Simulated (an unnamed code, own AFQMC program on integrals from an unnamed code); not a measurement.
# InBr₂Cl+ (doublet): AFQMC on the coupled-cluster ladder as a vertical ion, def2-TZVP

Aim: compute InBr₂Cl+ (doublet) with auxiliary-field quantum Monte Carlo on the same integrals as coupled cluster, and set the energies side by side.

Program: unnamed code, Gaussian basis, and an in-house AFQMC program on its integrals; all values are calculated. Level of theory: def2-TZVP, frozen cores. These are calculated values, not measurements.

To be run: CCSD(T) on UHF; CCSD(T) on UHF; PBE (unrestricted); r2SCAN (unrestricted); CCSD(T) on UHF; PBE0 (unrestricted); B3LYP (unrestricted); wB97M-V (unrestricted); B2PLYP (unrestricted); Phaseless AFQMC, CISD trial on UHF.

1 further run of the same task is left out (it didn't finish). Runs told in other sessions of the task aren't counted.

## Step 1: The system

The geometry is that of the parent species, a PBE0/def2-SVP stationary point (not a proven minimum); the ion is not relaxed. No spin-orbit coupling is included. Elements past krypton take def2 core potentials. The filled d shell of Br may be among the frozen orbitals whatever the setting's name suggests.

4 atoms, charge 1, spin multiplicity 2.

Atoms are counted from 1 here; the program's logs count them from 0.

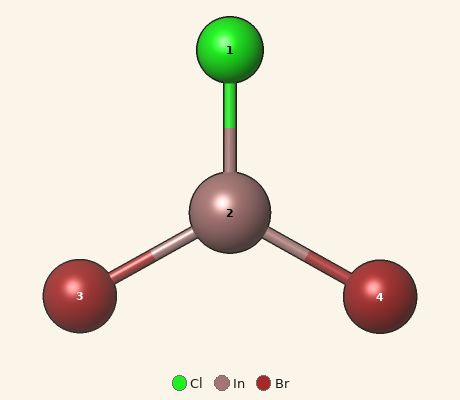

The geometry (chlorine green, indium brown, bromine red); atoms are numbered from 1 in the order of the file.

## Step 2: CCSD(T) on UHF

Contents of in.yaml:

```yaml
crystal:
  periodic: [false, false, false]
  atoms:
    - {symbol: Cl, position_ang: [-1.937889, -0.991449, 0.874273]}
    - {symbol: In, position_ang: [-0.015005, -0.007746, 0.006813]}
    - {symbol: Br, position_ang: [2.183558, -0.785816, 0.777120]}
    - {symbol: Br, position_ang: [-0.230654, 1.785011, -1.658206]}
basis:
  gaussian: {orbitals: def2-TZVP}
total_charge: 1
magnetization: {spin_polarized: true, initial_magnetization: 1}
correlation: {method: ccsd_t, electrons: outside_noble_gas, hamiltonian_folder: ham}
```

Command:

```bash
$ dft run in.yaml --threads 1 --pin off --events-out ev --progress --plain --max-ram 23808MiB --backend cuda --devices 0, --max-vram 18GiB
```

Log, shortened:

```text
Functional definition: HF
  name "HF"
  cite "Fock, Z. Phys. 61, 126 (1930) doi:10.1007/BF01340294"
  parent pbe
[...]
1350 factors; integrals over basis functions are off by at most 6.2e-4 eV
[...]
mean field -157645.46843348 eV, -5793.3641089939 hartree, gradient 6.6e-6 eV, S^2 0.759565; 27 other end points of the search recorded, 0 dependent functions left out
determinant -157645.46843348 eV, -5793.3641089939 hartree, with singles and doubles -157661.16014401 eV, -5793.9407687198 hartree
determinant -157645.46807591 eV, -5793.3640958536 hartree, with singles and doubles -157661.15974520 eV, -5793.9407540639 hartree
determinant -157645.31872211 eV, -5793.3586072026 hartree, with singles and doubles -157661.00094460 eV, -5793.9349182494 hartree
determinant -157645.02646706 eV, -5793.3478670275 hartree, with singles and doubles -157660.65803386 eV, -5793.9223165122 hartree
determinant -157644.98293088 eV, -5793.3462671024 hartree, with singles and doubles -157661.04670047 eV, -5793.9365997464 hartree
determinant -157644.86657815 eV, -5793.3419912184 hartree, with singles and doubles -157660.42039266 eV, -5793.9135833589 hartree
determinant -157644.69156486 eV, -5793.3355595989 hartree, with singles and doubles -157660.69503946 eV, -5793.9236764428 hartree
determinant -157644.68940891 eV, -5793.3354803692 hartree, with singles and doubles -157660.85154856 eV, -5793.9294280462 hartree
[...]
determinant -157645.46843348 eV, -5793.3641089939 hartree, with singles and doubles -157661.11620943 eV, -5793.9391541537 hartree
determinant -157645.46807591 eV, -5793.3640958536 hartree, with singles and doubles -157661.11590093 eV, -5793.9391428167 hartree
determinant -157645.31872211 eV, -5793.3586072026 hartree, with singles and doubles -157660.95889279 eV, -5793.9333728737 hartree
determinant -157645.02646706 eV, -5793.3478670275 hartree, with singles and doubles -157660.63651105 eV, -5793.9215255632 hartree
determinant -157644.98293088 eV, -5793.3462671024 hartree, with singles and doubles -157661.01024544 eV, -5793.9352600489 hartree
determinant -157644.69156486 eV, -5793.3355595989 hartree, with singles and doubles -157660.95332075 eV, -5793.9331681052 hartree
determinant -157644.68940891 eV, -5793.3354803692 hartree, with singles and doubles -157660.85890112 eV, -5793.9296982479 hartree
determinant -157644.50919049 eV, -5793.3288574644 hartree, with singles and doubles -157660.79532084 eV, -5793.9273617155 hartree
determinant -157644.50907341 eV, -5793.3288531617 hartree, with singles and doubles -157660.79906898 eV, -5793.9274994573 hartree
42 core orbitals not correlated, not the lowest: weight in the atoms' cores, before any rotation towards them, 0.755 or more for the frozen orbitals, at most 0.238 for the correlated occupied ones
reference -157645.46843348 eV, -5793.3641089939 hartree; 12, 11 occupied and 129, 130 virtual orbitals, 1350 factors
second order -14.27196306 eV of doubles, -0.00000000 eV of singles
cycle   1  -15.64777250 eV  change    3.5e-6 eV  update   2.9e-6
perturbative correction -0.66850079 eV, -0.0245669511 hartree
Total energy: -157661.78470677 eV, -5793.9637209779 hartree
```

Wall time 41 s (1 × NVIDIA H100 80GB HBM3 with 1 thread of AMD EPYC 7R13 (Zen 3), shared host); peak host memory 3.1 GiB.

From the report: ⟨S²⟩ of the determinant 0.760 (pure doublet: 0.75); correlation -16.3163 eV; T1 0.021; largest double amplitude 0.03.

This run also writes the integrals to the folder ham.

## Step 3: CCSD(T) on UHF

in.yaml: that of step 2 with these lines changed.

```diff
@@ -8,5 +8,5 @@
 basis:
-  gaussian: {orbitals: def2-TZVP}
+  gaussian: {orbitals: def2-TZVPP}
 total_charge: 1
 magnetization: {spin_polarized: true, initial_magnetization: 1}
-correlation: {method: ccsd_t, electrons: outside_noble_gas, hamiltonian_folder: ham}
+correlation: {method: ccsd_t, electrons: outside_noble_gas}
```

Same command.

Log, shortened:

```text
Functional definition: HF
  name "HF"
  cite "Fock, Z. Phys. 61, 126 (1930) doi:10.1007/BF01340294"
  parent pbe
[...]
1386 factors; integrals over basis functions are off by at most 6.2e-4 eV
[...]
mean field -157645.46970137 eV, -5793.3641555881 hartree, gradient 2.5e-6 eV, S^2 0.759565; 19 other end points of the search recorded, 0 dependent functions left out
determinant -157645.46970137 eV, -5793.3641555881 hartree, with singles and doubles -157661.23015578 eV, -5793.9433416048 hartree
determinant -157645.46934379 eV, -5793.3641424471 hartree, with singles and doubles -157661.22976251 eV, -5793.9433271526 hartree
determinant -157645.31997907 eV, -5793.3586533949 hartree, with singles and doubles -157661.07106529 eV, -5793.9374951373 hartree
determinant -157645.02839025 eV, -5793.3479377036 hartree, with singles and doubles -157660.72576107 eV, -5793.9248054411 hartree
[...]
determinant -157644.69307987 eV, -5793.3356152745 hartree, with singles and doubles -157661.02642964 eV, -5793.9358548072 hartree
determinant -157644.69066205 eV, -5793.3355264212 hartree, with singles and doubles -157660.93152868 eV, -5793.9323672614 hartree
determinant -157644.51046658 eV, -5793.3289043599 hartree, with singles and doubles -157660.86760657 eV, -5793.9300181673 hartree
determinant -157644.51035140 eV, -5793.3289001269 hartree, with singles and doubles -157660.87132881 eV, -5793.9301549569 hartree
42 core orbitals not correlated, not the lowest: weight in the atoms' cores, before any rotation towards them, 0.755 or more for the frozen orbitals, at most 0.238 for the correlated occupied ones
reference -157645.46970137 eV, -5793.3641555881 hartree; 12, 11 occupied and 134, 135 virtual orbitals, 1386 factors
second order -14.36099612 eV of doubles, -0.00000000 eV of singles
cycle   1  -15.71904864 eV  change    3.6e-6 eV  update   2.9e-6
perturbative correction -0.67119648 eV, -0.0246660158 hartree
Total energy: -157661.85994649 eV, -5793.9664859867 hartree
```

Wall time 31 s (1 × NVIDIA H100 80GB HBM3 with 1 thread of AMD EPYC 7R13 (Zen 3), shared host); peak host memory 3.1 GiB.

From the report: ⟨S²⟩ of the determinant 0.760 (pure doublet: 0.75); correlation -16.3902 eV; T1 0.021; largest double amplitude 0.03.

## Step 4: PBE (unrestricted)

in.yaml: that of step 3 with these lines changed.

```diff
@@ -8,5 +8,6 @@
 basis:
-  gaussian: {orbitals: def2-TZVPP}
+  gaussian: {orbitals: def2-TZVP}
 total_charge: 1
 magnetization: {spin_polarized: true, initial_magnetization: 1}
-correlation: {method: ccsd_t, electrons: outside_noble_gas}
+hamiltonian: {xc: {name: PBE}}
+output: {orbitals: {seedname: orbitals}}
```

Command:

```bash
$ dft run in.yaml --threads 1 --pin off --events-out ev --progress --plain --max-ram 7936MiB --backend cpu
```

Log, shortened:

```text
Functional definition: PBE
  name "PBE"
  cite "Perdew, Burke & Ernzerhof, Phys. Rev. Lett. 77, 3865 (1996) doi:10.1103/PhysRevLett.77.3865"
  parent pbe
[...]
1396 factors; their error is unknown
[...]
mean field -157757.80216935 eV, -5797.4922976448 hartree, gradient 3.3e-6 eV, S^2 0.751497; 10 other end points of the search recorded, 0 dependent functions left out
reference -157757.80221021 eV, -5797.4922991464 hartree; 54, 53 occupied and 129, 130 virtual orbitals, 1396 factors
Total energy: -157757.80221021 eV, -5797.4922991464 hartree
```

It took 1.7 min on 1 thread of AMD EPYC 7R13 (Zen 3), shared host; peak memory 3.1 GiB.

From the report: ⟨S²⟩ of the determinant 0.751 (pure doublet: 0.75).

## Step 5: r2SCAN (unrestricted)

in.yaml: that of step 4 with these lines changed.

```diff
@@ -11,3 +11,2 @@
 magnetization: {spin_polarized: true, initial_magnetization: 1}
-hamiltonian: {xc: {name: PBE}}
-output: {orbitals: {seedname: orbitals}}
+hamiltonian: {xc: {name: r2SCAN}}
```

Same command.

Log, shortened:

```text
Functional definition: r2SCAN
  name "r2SCAN"
  cite "Furness, Kaplan, Ning, Perdew & Sun, J. Phys. Chem. Lett. 11, 8208 (2020) doi:10.1021/acs.jpclett.0c02405"
  cite "Furness, Kaplan, Ning, Perdew & Sun, J. Phys. Chem. Lett. 11, 9248 (2020) doi:10.1021/acs.jpclett.0c03077"
  parent r2scan
[...]
1396 factors; their error is unknown
[...]
mean field -157784.00322518 eV, -5798.4551686867 hartree, gradient 4.0e-6 eV, S^2 0.752565; 11 other end points of the search recorded, 0 dependent functions left out
reference -157784.00323800 eV, -5798.4551691579 hartree; 54, 53 occupied and 129, 130 virtual orbitals, 1396 factors
Total energy: -157784.00323800 eV, -5798.4551691579 hartree
```

It took 4.1 min on 1 thread of AMD EPYC 7R13 (Zen 3), shared host; peak memory 3.1 GiB.

From the report: ⟨S²⟩ of the determinant 0.753 (pure doublet: 0.75).

## Step 6: CCSD(T) on UHF

in.yaml: that of step 5 with these lines changed.

```diff
@@ -8,5 +8,5 @@
 basis:
-  gaussian: {orbitals: def2-TZVP}
+  gaussian: {orbitals: "def2-QZVPP.json"}
 total_charge: 1
 magnetization: {spin_polarized: true, initial_magnetization: 1}
-hamiltonian: {xc: {name: r2SCAN}}
+correlation: {method: ccsd_t, electrons: outside_noble_gas}
```

Command:

```bash
$ dft run in.yaml --threads 1 --pin off --events-out ev --progress --plain --max-ram 23808MiB --backend cuda --devices 0, --max-vram 18GiB
```

Log, shortened:

```text
Functional definition: HF
  name "HF"
  cite "Fock, Z. Phys. 61, 126 (1930) doi:10.1007/BF01340294"
  parent pbe
[...]
2137 factors; integrals over basis functions are off by at most 7.9e-4 eV
[...]
mean field -157648.55739596 eV, -5793.4776262715 hartree, gradient 2.5e-6 eV, S^2 0.760083; 19 other end points of the search recorded, 0 dependent functions left out
determinant -157648.55739596 eV, -5793.4776262715 hartree, with singles and doubles -157665.86233235 eV, -5794.1135709538 hartree
determinant -157648.55703998 eV, -5793.4776131893 hartree, with singles and doubles -157665.86215977 eV, -5794.1135646117 hartree
determinant -157648.40966424 eV, -5793.4721972308 hartree, with singles and doubles -157665.70782867 eV, -5794.1078930486 hartree
determinant -157648.11577175 eV, -5793.4613968808 hartree, with singles and doubles -157665.34840395 eV, -5794.0946844335 hartree
[...]
determinant -157647.77130955 eV, -5793.4487381286 hartree, with singles and doubles -157665.42104801 eV, -5794.0973540536 hartree
determinant -157647.59151882 eV, -5793.4421309413 hartree, with singles and doubles -157665.34979884 eV, -5794.0947356948 hartree
determinant -157647.59058832 eV, -5793.4420967460 hartree, with singles and doubles -157665.36027624 eV, -5794.0951207324 hartree
determinant -157647.31854330 eV, -5793.4320992760 hartree, with singles and doubles -157665.45230772 eV, -5794.0985028267 hartree
42 core orbitals not correlated, not the lowest: weight in the atoms' cores, before any rotation towards them, 0.759 or more for the frozen orbitals, at most 0.234 for the correlated occupied ones
reference -157648.55739596 eV, -5793.4776262715 hartree; 12, 11 occupied and 276, 277 virtual orbitals, 2137 factors
second order -15.87370672 eV of doubles, -0.00000000 eV of singles
cycle   1  -17.13061891 eV  change    3.3e-6 eV  update   3.1e-6
perturbative correction -0.79532151 eV, -0.0292275266 hartree
Total energy: -157666.48333639 eV, -5794.1363924315 hartree
```

Run time: 4.9 min. Hardware: 1 × NVIDIA H100 80GB HBM3 with 1 thread of AMD EPYC 7R13 (Zen 3), shared host; peak host memory 3.2 GiB.

From the report: ⟨S²⟩ of the determinant 0.760 (pure doublet: 0.75); correlation -17.9259 eV; T1 0.019; largest double amplitude 0.03.

[end of part 1 of 2]
